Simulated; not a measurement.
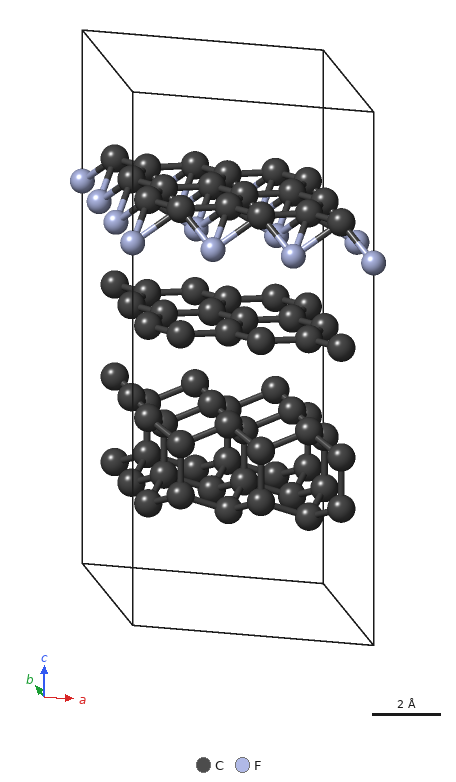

*The structure as given in the input (ball-and-stick view of the 3 × 3 repeat of the cell, with the vacuum cut short, seen slightly off an axis). An atom can appear more than once, as a periodic image.*

Near neighbours in the periodic cell (some may lie outside the picture): C has 3 C at 1.44 to 1.53 Å; C has 4 C at 1.53 to 1.56 Å; C has 3 C at 1.44 Å and 3 F at 1.73 Å; F has 6 C at 1.73 Å.

# Geometry relaxation of C8F (part 1 of 4)

System: C8F (slab, 9 atoms in the cell).
Method: DFT PBEsol, scalar-relativistic, plane waves, PAW, spin-polarised.

The structure derives from an entry of the Crystallography Open Database. The input holds or restrains some coordinates. Forces given for the steps count only the free coordinates. It belongs to a series of runs on one base structure; here: F put at a hollow C-C site. Figures and captions count atoms from 1; the log counts them from 0 in places.

What the program printed:
```
Engine: dft, x86_64-unknown-linux-gnu
Pseudopotentials: kind: paw
Pseudopotential: C, paw, valence charge 4, recommended cutoff 420 eV (normal), C.paw
Pseudopotential: F, paw, valence charge 7, recommended cutoff 420 eV (normal), F.paw
Functional definition: PBEsol
  exchange = pbesol_x
  correlation = pbesol_c
Crystal: 9 atoms, lattice volume = 139.319 Å³
Basis set: ecut = 420 eV, 2697 PW (Γ), exchange–correlation on 36×36×360 points (8 copies of the dense FFT grid, shifted against one another)
Bands: 29, of which v1, the nominal top of the filled ones, is band 20 counted from 1 (19 counted from 0)
Symmetry: 6 space group operations
k-points: 19 of 144 (time reversal used)
Non-local potential: C, projectors of the file, l = 0: 2, l = 1: 2, l = 2: 1
Non-local potential: F, projectors of the file, l = 0: 2, l = 1: 2, l = 2: 1
PAW form: soft (Blöchl's): semilocal exchange-correlation on the pseudo side does not see the compensation charge
PAW frozen core: C, regenerated for the run's functional, and the local potential with it (the file was generated under x = pbe(κ = 0.804, μ = 0.2195149727645171), c = pbe(β = 0.06672455060314922))
PAW frozen core: F, regenerated for the run's functional, and the local potential with it (the file was generated under x = pbe(κ = 0.804, μ = 0.2195149727645171), c = pbe(β = 0.06672455060314922))
PAW one-centre angular grid: C, 110 points (default); XC on 64 Gauss nodes
PAW one-centre angular grid: F, 110 points (default); XC on 64 Gauss nodes
Starting moments: Σ|m| = 1 μB on 1 of 9 sites
Initial wavefunctions: pseudopotential atomic-orbital guess
Functional: x = pbesol(κ = 0.804, μ = 0.12345679012345678), c = pbesol(β = 0.046)
SCF iter   1: F=—  HF=-2763.534251 eV  |F-HF|=—  |Δ(HF+E_count)|=         —  Δρ=5.23e-2 (↑5.23e-2 ↓5.09e-2)  dr2=3.32e1  dr2_m=8.15e-1  M=0.126 μB ∫|m|=0.234 μB  β_m=0.30  ethr=3.10e-3  p=-0.000 e·Å  D=-4.18e-7 V/Å  ΔV_dip=0.00 eV  dr2_dipole=1.34e1  V_vac-E_F(+/−)=7.80/7.80 eV  ⟨swp⟩=8.8  Hψ=6440  notcnv=0  defer=26
efield: sawtooth ramp at fractional position 0.9892 (placed from the atoms, in the widest stretch of the axis that holds none; the zero of the levels goes with the place), width 0.0400; the density the first Hamiltonian is built on has a dipole p = -0.000 e·Å; the dipole correction subtracts the counter field D = -4.18e-7 V/Å, which shifts the + side's vacuum level by +0.00 eV against the − side's; the planar-averaged density in the ramp window peaks in size at 9.4e-7 e/Å³
preconditioner: auto → Resta (q_TF=auto, 2.207 Å⁻¹)  ε∞=2.5  [insulator: Δε(μ)=0.251 eV  Ē_g=16.024 eV  σ=0.050 eV  W_gap=0.72  n_scr=18 (ndim 8)  ℏωp=19.5 eV  f_vac=0.504  D(μ)=3.50/eV (n_scr^D=16)  ε∞_Penn≈2.5  vacuum switching on, ρ_ref=1.9e-2 e/Å³]
spin=Collinear: Resta preconditioning applied to the charge; magnetization (m = ρ↑ − ρ↓) channel mixes plain (no charge-response kernel on spin).
SCF iter   2: F=—  HF=-2805.512353 eV  |F-HF|=—  |Δ(HF+E_count)|=    4.20e1  Δρ=1.26e-1 (↑1.08e-1 ↓1.26e-1)  dr2=3.07e3  dr2_m=6.94e-1  M=0.026 μB ∫|m|=0.095 μB  β_m=0.30  ethr=3.10e-3  p=0.573 e·Å  D=7.44e-1 V/Å  ΔV_dip=-19.18 eV  dr2_dipole=2.22e3  V_vac-E_F(+/−)=-3.20/15.97 eV  ⟨swp⟩=15.1  Hψ=6679  notcnv=0  defer=110  κ⁻¹=1.0e0(r=1)
preconditioner: auto → LDOS  [metal: Δε(μ)=0.041 eV  Ē_g=14.821 eV  σ=0.050 eV  W_gap=0.41  n_scr=18 (ndim 8)  ℏωp=19.1 eV  f_vac=0.508  D(μ)=5.13/eV (n_scr^D=20)]
spin=Collinear: LDOS preconditioning applied to the charge; magnetization (m = ρ↑ − ρ↓) channel mixes plain (no charge-response kernel on spin).
SCF iter   3: F=—  HF=-2761.518296 eV  |F-HF|=—  |Δ(HF+E_count)|=    4.40e1  Δρ=3.73e-2 (↑3.06e-2 ↓3.73e-2)  dr2=5.98e0  dr2_m=2.88e-1  M=0.006 μB ∫|m|=0.113 μB  β_m=0.30  ethr=3.10e-3  p=0.013 e·Å  D=1.73e-2 V/Å  ΔV_dip=-0.44 eV  dr2_dipole=2.11e-1  V_vac-E_F(+/−)=7.17/7.62 eV  ⟨swp⟩=5.4  Hψ=3769  notcnv=0  defer=147  κ⁻¹=1.6e-4(r=2)
SCF iter   4: F=—  HF=-2760.782630 eV  |F-HF|=—  |Δ(HF+E_count)|=   7.36e-1  Δρ=2.54e-2 (↑2.08e-2 ↓2.54e-2)  dr2=2.79e0  dr2_m=1.30e-1  M=0.114 μB ∫|m|=0.129 μB  β_m=0.30  ethr=3.10e-3  p=0.026 e·Å  D=3.32e-2 V/Å  ΔV_dip=-0.85 eV  dr2_dipole=5.12e-2  V_vac-E_F(+/−)=6.57/7.43 eV  ⟨swp⟩=4.3  Hψ=2499  notcnv=0  defer=163  κ⁻¹=3.7e-5(r=3)
SCF iter   5: F=—  HF=-2760.239805 eV  |F-HF|=—  |Δ(HF+E_count)|=   5.43e-1  Δρ=1.18e-2 (↑1.18e-2 ↓9.04e-3)  dr2=9.47e-1  dr2_m=8.40e-2  M=0.062 μB ∫|m|=0.085 μB  β_m=0.30  ethr=3.10e-3  p=0.061 e·Å  D=7.92e-2 V/Å  ΔV_dip=-2.04 eV  dr2_dipole=4.01e-1  V_vac-E_F(+/−)=4.66/6.70 eV  ⟨swp⟩=4.1  Hψ=2351  notcnv=0  defer=151  κ⁻¹=3.2e-6(r=4)
SCF iter   6: F=—  HF=-2760.240847 eV  |F-HF|=—  |Δ(HF+E_count)|=   1.04e-3  Δρ=7.02e-3 (↑6.57e-3 ↓7.02e-3)  dr2=3.45e-1  dr2_m=4.34e-2  M=0.073 μB ∫|m|=0.092 μB  β_m=0.30  ethr=2.43e-3  p=0.064 e·Å  D=8.30e-2 V/Å  ΔV_dip=-2.14 eV  dr2_dipole=1.64e-1  V_vac-E_F(+/−)=4.49/6.63 eV  ⟨swp⟩=2.2  Hψ=1249  notcnv=0  defer=151  κ⁻¹=2.1e-6(r=5)
SCF iter   7: F=—  HF=-2760.235163 eV  |F-HF|=—  |Δ(HF+E_count)|=   5.68e-3  Δρ=5.20e-3 (↑4.03e-3 ↓5.20e-3)  dr2=6.53e-2  dr2_m=2.47e-2  M=0.074 μB ∫|m|=0.097 μB  β_m=0.53  ethr=8.86e-4  p=0.076 e·Å  D=9.81e-2 V/Å  ΔV_dip=-2.53 eV  dr2_dipole=2.84e-3  V_vac-E_F(+/−)=3.64/6.17 eV  ⟨swp⟩=3.2  Hψ=1495  notcnv=0  defer=158
Mixer restart at iter 7: flushing history
spin-set hold released at iteration 7 (site moments contracting): the magnetisation degrees of freedom join the quasi-Newton model from the next iteration; the mixer history was flushed
SCF iter   8: F=—  HF=-2760.238470 eV  |F-HF|=—  |Δ(HF+E_count)|=   3.31e-3  Δρ=3.02e-3 (↑2.30e-3 ↓3.02e-3)  dr2=1.30e-2  dr2_m=7.66e-3  M=0.072 μB ∫|m|=0.105 μB  β_m=0.47  ethr=1.68e-4  p=0.073 e·Å  D=9.45e-2 V/Å  ΔV_dip=-2.43 eV  dr2_dipole=3.38e-3  V_vac-E_F(+/−)=3.65/6.09 eV  ⟨swp⟩=2.3  Hψ=1493  notcnv=0  defer=160
density mixer auto → msr1: a metal under ldos (density of states about μ 0.94 of a free-electron gas's, 18 screened modes)
SCF iter   9: F=—  HF=-2760.240428 eV  |F-HF|=—  |Δ(HF+E_count)|=   1.96e-3  Δρ=1.98e-3 (↑1.53e-3 ↓1.98e-3)  dr2=5.35e-3  dr2_m=3.61e-3  M=0.069 μB ∫|m|=0.120 μB  β_m=0.73  ethr=3.33e-5  p=0.070 e·Å  D=9.14e-2 V/Å  ΔV_dip=-2.35 eV  dr2_dipole=1.91e-4  V_vac-E_F(+/−)=3.67/6.02 eV  ⟨swp⟩=2.2  Hψ=1507  notcnv=0  defer=159
SCF iter  10: F=—  HF=-2760.243999 eV  |F-HF|=—  |Δ(HF+E_count)|=   3.57e-3  Δρ=1.57e-3 (↑1.57e-3 ↓1.34e-3)  dr2=5.60e-4  dr2_m=2.69e-3  M=0.068 μB ∫|m|=0.220 μB  β_m=0.87  ethr=1.37e-5  p=0.066 e·Å  D=8.59e-2 V/Å  ΔV_dip=-2.21 eV  dr2_dipole=1.14e-5  V_vac-E_F(+/−)=3.66/5.87 eV  ⟨swp⟩=2.9  Hψ=1755  notcnv=0  defer=160
SCF iter  11: F=—  HF=-2760.248936 eV  |F-HF|=—  |Δ(HF+E_count)|=   4.94e-3  Δρ=2.43e-3 (↑2.40e-3 ↓2.43e-3)  dr2=1.64e-3  dr2_m=7.45e-3  M=0.074 μB ∫|m|=0.343 μB  β_m=0.93  ethr=1.44e-6  p=0.066 e·Å  D=8.58e-2 V/Å  ΔV_dip=-2.21 eV  dr2_dipole=8.26e-4  V_vac-E_F(+/−)=3.64/5.85 eV  ⟨swp⟩=2.7  Hψ=1813  notcnv=0  defer=161  recentre
SCF iter  12: F=—  HF=-2760.246318 eV  |F-HF|=—  |Δ(HF+E_count)|=   2.62e-3  Δρ=2.19e-3 (↑2.19e-3 ↓1.80e-3)  dr2=1.73e-3  dr2_m=5.05e-3  M=0.071 μB ∫|m|=0.286 μB  β_m=0.97  ethr=1.44e-6  p=0.066 e·Å  D=8.54e-2 V/Å  ΔV_dip=-2.20 eV  dr2_dipole=6.77e-5  V_vac-E_F(+/−)=3.64/5.84 eV  ⟨swp⟩=2.0  Hψ=1421  notcnv=0  defer=160
SCF iter  13: F=—  HF=-2760.242338 eV  |F-HF|=—  |Δ(HF+E_count)|=   3.98e-3  Δρ=7.33e-4 (↑7.33e-4 ↓6.78e-4)  dr2=3.72e-4  dr2_m=6.25e-4  M=0.062 μB ∫|m|=0.129 μB  β_m=0.57  ethr=1.44e-6  p=0.066 e·Å  D=8.59e-2 V/Å  ΔV_dip=-2.21 eV  dr2_dipole=9.85e-5  V_vac-E_F(+/−)=3.64/5.85 eV  ⟨swp⟩=2.8  Hψ=1777  notcnv=0  defer=160
SCF iter  14: F=-2760.250372 eV  HF=-2760.247014 eV  |F-HF|=3.36e-3  |Δ(HF+E_count)|=   4.68e-3  Δρ=2.17e-3 (↑2.09e-3 ↓2.17e-3)  dr2=1.66e-3  dr2_m=5.79e-3  M=0.072 μB ∫|m|=0.302 μB  β_m=0.49  ethr=9.55e-7  p=0.066 e·Å  D=8.58e-2 V/Å  ΔV_dip=-2.21 eV  dr2_dipole=8.13e-4  V_vac-E_F(+/−)=3.64/5.85 eV  ⟨swp⟩=3.0  Hψ=1755  notcnv=0  defer=160  recentre
SCF iter  15: F=-2760.248728 eV  HF=-2760.247068 eV  |F-HF|=1.66e-3  |Δ(HF+E_count)|=   5.44e-5  Δρ=2.22e-3 (↑2.08e-3 ↓2.22e-3)  dr2=2.84e-3  dr2_m=5.86e-3  M=0.072 μB ∫|m|=0.303 μB  β_m=0.21  ethr=9.55e-7  p=0.066 e·Å  D=8.57e-2 V/Å  ΔV_dip=-2.21 eV  dr2_dipole=1.42e-3  V_vac-E_F(+/−)=3.64/5.85 eV  ⟨swp⟩=1.3  Hψ=971  notcnv=0  defer=160
SCF iter  16: F=-2760.262985 eV  HF=-2760.255525 eV  |F-HF|=7.46e-3  |Δ(HF+E_count)|=   8.46e-3  Δρ=3.14e-3 (↑3.01e-3 ↓3.14e-3)  dr2=3.13e-3  dr2_m=1.20e-2  M=0.076 μB ∫|m|=0.444 μB  β_m=0.34  ethr=9.55e-7  p=0.066 e·Å  D=8.55e-2 V/Å  ΔV_dip=-2.20 eV  dr2_dipole=1.56e-3  V_vac-E_F(+/−)=3.63/5.84 eV  ⟨swp⟩=3.0  Hψ=1690  notcnv=0  defer=160
SCF iter  17: F=-2760.297579 eV  HF=-2760.278803 eV  |F-HF|=1.88e-2  |Δ(HF+E_count)|=   2.33e-2  Δρ=4.07e-3 (↑3.96e-3 ↓4.07e-3)  dr2=1.40e-3  dr2_m=2.06e-2  M=0.078 μB ∫|m|=0.666 μB  β_m=0.28  ethr=9.55e-7  p=0.065 e·Å  D=8.50e-2 V/Å  ΔV_dip=-2.19 eV  dr2_dipole=6.10e-4  V_vac-E_F(+/−)=3.63/5.82 eV  ⟨swp⟩=3.0  Hψ=2228  notcnv=0  defer=160
SCF iter  18: F=-2760.351815 eV  HF=-2760.333145 eV  |F-HF|=1.87e-2  |Δ(HF+E_count)|=   5.43e-2  Δρ=4.13e-3 (↑3.93e-3 ↓4.13e-3)  dr2=1.70e-3  dr2_m=2.06e-2  M=0.079 μB ∫|m|=0.990 μB  β_m=0.97  ethr=9.55e-7  p=0.065 e·Å  D=8.40e-2 V/Å  ΔV_dip=-2.16 eV  dr2_dipole=8.31e-4  V_vac-E_F(+/−)=3.63/5.79 eV  ⟨swp⟩=4.0  Hψ=2683  notcnv=0  defer=160
SCF iter  19: F=-2760.385860 eV  HF=-2760.379406 eV  |F-HF|=6.45e-3  |Δ(HF+E_count)|=   4.63e-2  Δρ=2.70e-3 (↑2.41e-3 ↓2.70e-3)  dr2=1.63e-3  dr2_m=8.24e-3  M=0.079 μB ∫|m|=1.239 μB  β_m=0.77  ethr=9.55e-7  p=0.062 e·Å  D=8.03e-2 V/Å  ΔV_dip=-2.07 eV  dr2_dipole=5.59e-4  V_vac-E_F(+/−)=3.61/5.68 eV  ⟨swp⟩=4.0  Hψ=3059  notcnv=0  defer=161
SCF iter  20: F=-2760.297677 eV  HF=-2760.280577 eV  |F-HF|=1.71e-2  |Δ(HF+E_count)|=   9.88e-2  Δρ=4.20e-3 (↑3.86e-3 ↓4.20e-3)  dr2=2.94e-3  dr2_m=2.07e-2  M=0.074 μB ∫|m|=0.678 μB  β_m=0.41  ethr=9.55e-7  p=0.065 e·Å  D=8.42e-2 V/Å  ΔV_dip=-2.17 eV  dr2_dipole=1.11e-3  V_vac-E_F(+/−)=3.62/5.79 eV  ⟨swp⟩=4.9  Hψ=3380  notcnv=0  defer=161  recentre
SCF iter  21: F=-2760.397200 eV  HF=-2760.395971 eV  |F-HF|=1.23e-3  |Δ(HF+E_count)|=   1.15e-1  Δρ=1.28e-3 (↑1.17e-3 ↓1.28e-3)  dr2=8.27e-4  dr2_m=1.83e-3  M=0.086 μB ∫|m|=1.528 μB  β_m=0.69  ethr=9.55e-7  p=0.058 e·Å  D=7.54e-2 V/Å  ΔV_dip=-1.94 eV  dr2_dipole=1.41e-4  V_vac-E_F(+/−)=3.61/5.55 eV  ⟨swp⟩=5.1  Hψ=3989  notcnv=0  defer=161
SCF iter  22: F=-2760.397604 eV  HF=-2760.398615 eV  |F-HF|=1.01e-3  |Δ(HF+E_count)|=   2.64e-3  Δρ=6.90e-4 (↑6.90e-4 ↓5.99e-4)  dr2=1.17e-3  dr2_m=5.00e-4  M=0.084 μB ∫|m|=1.416 μB  β_m=0.56  ethr=9.55e-7  p=0.054 e·Å  D=7.08e-2 V/Å  ΔV_dip=-1.82 eV  dr2_dipole=3.81e-4  V_vac-E_F(+/−)=3.61/5.44 eV  ⟨swp⟩=3.6  Hψ=2736  notcnv=0  defer=159
SCF iter  23: F=-2760.398224 eV  HF=-2760.399207 eV  |F-HF|=9.83e-4  |Δ(HF+E_count)|=   5.92e-4  Δρ=5.13e-4 (↑2.31e-4 ↓5.13e-4)  dr2=9.38e-4  dr2_m=1.69e-4  M=0.084 μB ∫|m|=1.436 μB  β_m=0.44  ethr=9.55e-7  p=0.058 e·Å  D=7.47e-2 V/Å  ΔV_dip=-1.92 eV  dr2_dipole=2.70e-4  V_vac-E_F(+/−)=3.61/5.54 eV  ⟨swp⟩=2.2  Hψ=1746  notcnv=0  defer=159
SCF iter  24: F=-2760.398894 eV  HF=-2760.398466 eV  |F-HF|=4.28e-4  |Δ(HF+E_count)|=   7.41e-4  Δρ=6.11e-4 (↑6.06e-4 ↓6.11e-4)  dr2=6.97e-5  dr2_m=4.67e-4  M=0.083 μB ∫|m|=1.418 μB  β_m=0.41  ethr=9.55e-7  p=0.057 e·Å  D=7.38e-2 V/Å  ΔV_dip=-1.90 eV  dr2_dipole=7.40e-6  V_vac-E_F(+/−)=3.62/5.52 eV  ⟨swp⟩=2.1  Hψ=1557  notcnv=0  defer=159
SCF iter  25: F=-2760.399421 eV  HF=-2760.399418 eV  |F-HF|=3.21e-6  |Δ(HF+E_count)|=   9.52e-4  Δρ=1.72e-4 (↑1.42e-4 ↓1.72e-4)  dr2=2.39e-5  dr2_m=3.01e-5  M=0.085 μB ∫|m|=1.452 μB  β_m=0.43  ethr=1.79e-7  p=0.056 e·Å  D=7.30e-2 V/Å  ΔV_dip=-1.88 eV  dr2_dipole=8.85e-6  V_vac-E_F(+/−)=3.62/5.50 eV  ⟨swp⟩=3.0  Hψ=2050  notcnv=0  defer=159
SCF iter  26: F=-2760.399467 eV  HF=-2760.399464 eV  |F-HF|=3.29e-6  |Δ(HF+E_count)|=   4.60e-5  Δρ=7.96e-5 (↑7.96e-5 ↓6.84e-5)  dr2=4.92e-6  dr2_m=6.60e-6  M=0.085 μB ∫|m|=1.467 μB  β_m=0.56  ethr=5.77e-8  p=0.056 e·Å  D=7.24e-2 V/Å  ΔV_dip=-1.86 eV  dr2_dipole=1.54e-6  V_vac-E_F(+/−)=3.62/5.48 eV  ⟨swp⟩=28.2  Hψ=15169  notcnv=0
SCF iter  27: F=-2760.399473 eV  HF=-2760.399470 eV  |F-HF|=2.39e-6  |Δ(HF+E_count)|=   6.67e-6  Δρ=5.85e-5 (↑5.85e-5 ↓5.70e-5)  dr2=2.45e-6  dr2_m=4.09e-6  M=0.085 μB ∫|m|=1.459 μB  β_m=0.53  ethr=1.26e-8  p=0.056 e·Å  D=7.23e-2 V/Å  ΔV_dip=-1.86 eV  dr2_dipole=3.60e-7  V_vac-E_F(+/−)=3.62/5.48 eV  ⟨swp⟩=17.4  Hψ=10850  notcnv=0
SCF iter  28: F=-2760.399477 eV  HF=-2760.399476 eV  |F-HF|=2.16e-7  |Δ(HF+E_count)|=   5.98e-6  Δρ=3.44e-5 (↑3.44e-5 ↓3.23e-5)  dr2=1.57e-6  dr2_m=1.32e-6  M=0.085 μB ∫|m|=1.460 μB  β_m=0.38  ethr=6.27e-9  p=0.056 e·Å  D=7.23e-2 V/Å  ΔV_dip=-1.86 eV  dr2_dipole=1.36e-7  V_vac-E_F(+/−)=3.62/5.48 eV  ⟨swp⟩=14.7  Hψ=9654  notcnv=0
SCF iter  29: F=-2760.399479 eV  HF=-2760.399479 eV  |F-HF|=5.05e-8  |Δ(HF+E_count)|=   2.54e-6  Δρ=1.12e-5 (↑1.12e-5 ↓9.31e-6)  dr2=2.94e-7  dr2_m=1.21e-7  M=0.085 μB ∫|m|=1.462 μB  ethr=4.02e-9  p=0.056 e·Å  D=7.23e-2 V/Å  ΔV_dip=-1.86 eV  dr2_dipole=1.66e-9  V_vac-E_F(+/−)=3.62/5.49 eV  ⟨swp⟩=15.0  Hψ=9691  notcnv=0
at 6 of the mixer's solves, the last at iteration 18, it left a direction of its history that read negative out of its fit and stepped the other way along it
SCF 1 converged in 29 iterations: F = -2760.399479 eV  dr2 = 2.94e-7
  greatest PAW one-centre occupation: 0.961 electrons in one spin orbital (limit 2), on the F atom at site 8 (counted from 0), in its partial waves of l = 0
relax step   1: F+E_penalty+E_count = -2760.39947896 eV  Δ(F+E_penalty+E_count) = +0.000e0 eV  max|allowed force component| = 1.666e1 eV/Å  Δτ_max = 0.0000 Å  (29 SCF iters, dr2 threshold 2.25e-5 eV, accepted)
Initial density: handed on by an earlier stage of this run
Starting moments: Σ|m| = 1 μB on 1 of 9 sites; this step starts from the density that it was given
Initial wavefunctions: those handed on with the density
```

Run time: the PBEsol relaxation behind this (9 atoms in its input) needed 11 min (wall time) on 2 threads of AMD EPYC (Zen 3), with a peak memory of 0.47 GiB. Launch command: `dft run input.yaml --threads 2 --pin off --max-ram 5120MiB --backend cpu --events-out ev --progress --plain --runs-dir out`. The host was shared, and the program was a development build.
